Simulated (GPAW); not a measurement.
Consider Al4C3 (R-3m).

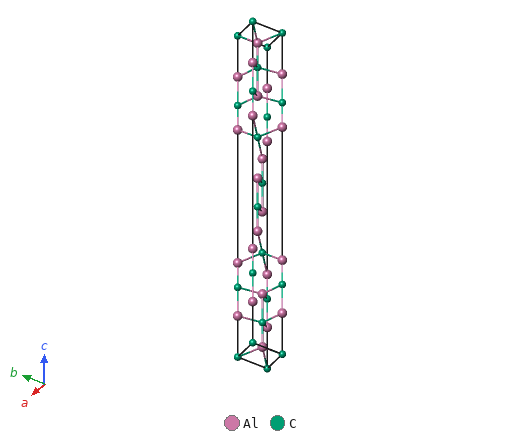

The structure (aluminium pink, carbon teal). Bonds to atoms that aren't drawn are left out. Some periodic images of atoms are drawn too.

```cif
data_structure
_symmetry_space_group_name_H-M 'P 1'
_symmetry_Int_Tables_number 1
_cell_length_a 8.5456
_cell_length_b 8.5456
_cell_length_c 8.5456
_cell_angle_alpha 22.464
_cell_angle_beta 22.464
_cell_angle_gamma 22.464
_cell_volume 79.92
loop_
_atom_site_label
_atom_site_type_symbol
_atom_site_fract_x
_atom_site_fract_y
_atom_site_fract_z
_atom_site_occupancy
Al1 Al 0.70700 0.70700 0.70700 1
Al2 Al 0.29300 0.29300 0.29300 1
Al3 Al 0.87200 0.87200 0.87200 1
Al4 Al 0.12800 0.12800 0.12800 1
C5 C 0.00000 0.00000 0.00000 1
C6 C 0.78300 0.78300 0.78300 1
C7 C 0.21700 0.21700 0.21700 1
```

Absorber: atom 6, with 1 Al at 1.90 Å, 3 Al at 1.94 Å and 1 Al at 2.22 Å (distorted trigonal bipyramidal, site symmetry 3m). Method: GPAW, LDA, full core hole (charged cell), 28-atom cell with 6.7 Å between holes, 3×3×3 k points, dipole transitions, Gaussian full width 0.9 eV up to 4 eV, rising linearly to 3.5 eV at 25 eV.

The database entry behind the starting cell is an old determination (1934), so it need not match the best structure at ambient conditions.

**Question.** What does the C K edge look like?

Main maxima up to 24 eV above the zero (height): 6.8 eV (2.37) and 19.3 eV (1.07). A K edge sees empty p states on the absorber. The total-energy difference plus the lowest empty eigenvalue puts the zero at 285.55 eV. One term is added: -6.67 eV, since the hole is spin-paired here and a spin-polarised one costs that much less in the free atom (computed apart). The photon energy is then 278.88 eV. The functional and the charged cell's background leave an error in such absolute values: in the free atom LDA prices this hole 2.9 eV below PBE (computed apart), and PBE is itself good to a few eV.

The C K spectrum (energy from the lowest empty level; intensity scaled to a mean of 1 over the first 20 eV; polarised curves are means over the symmetry-equivalent atoms):

| E (eV) | isotropic | ε ⊥ c | ε ∥ c |
| --- | --- | --- | --- |
| -2.0 | 0.00 | 0.00 | 0.00 |
| -0.5 | 0.01 | 0.00 | 0.02 |
| 1.0 | 0.41 | 0.26 | 0.70 |
| 2.5 | 1.03 | 0.88 | 1.33 |
| 4.0 | 1.31 | 1.38 | 1.15 |
| 5.5 | 1.73 | 1.72 | 1.75 |
| 7.0 | 2.33 | 2.23 | 2.54 |
| 8.5 | 1.15 | 1.13 | 1.20 |
| 10.0 | 0.81 | 0.87 | 0.71 |
| 11.5 | 0.58 | 0.69 | 0.37 |
| 13.0 | 0.51 | 0.53 | 0.48 |
| 14.5 | 0.52 | 0.42 | 0.72 |
| 16.0 | 0.79 | 0.71 | 0.93 |
| 17.5 | 0.97 | 0.96 | 0.99 |
| 19.0 | 1.07 | 1.09 | 1.03 |
| 20.5 | 1.03 | 1.00 | 1.09 |
| 22.0 | 0.99 | 0.93 | 1.10 |
| 23.5 | 0.99 | 1.03 | 0.92 |
| 25.0 | 0.94 | 1.04 | 0.73 |
| 26.5 | 0.76 | 0.84 | 0.62 |

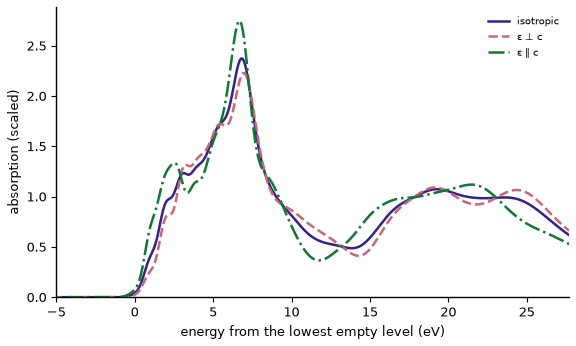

The C K edge.

The crystal has 2 inequivalent C sites and not all are shown here, while a measurement adds them all. The mesh is coarse (0.37 Å⁻¹ between points), so small maxima may be mesh ripples. The structure is a published determination, not relaxed.

Run times and hardware (GPAW, LDA, Al4C3, cutoff 430 eV), all on 4 MPI ranks of Intel Xeon Platinum 8559C (Emerald Rapids), shared host:

| run | atoms | k-mesh | spectrum's k-mesh | empty bands | core hole | wall time |
| --- | --- | --- | --- | --- | --- | --- |
| SCF | 7 | 9×9×9 | – | – | – | 2.7 min |
| core-level spectrum | 28 | 3×3×3 | 3×3×3 | 192 | FCH | 5.1 min |

[Banner, clock and machine lines of the logs are left out without a mark of their own.]

[Logs are printed without paths, hosts, clocks, repeated set-up lines and the standing remarks that a program may print on its own settings, such as how far it seeks lower states.]

[Hosts, paths, dates, database ids (printed as entryN), source tags and the programs' standing remarks are cut or masked in the printed files.]

[Lists of maxima count a maximum above −3 eV only where it reaches 4 % of the highest in the window and stands out from its surroundings by 2 % of it (1.5 % where it reaches 55 %); shoulders and weaker maxima are passed over, and of the rest the first, up to two pre-edge ones and the few strongest are named.]
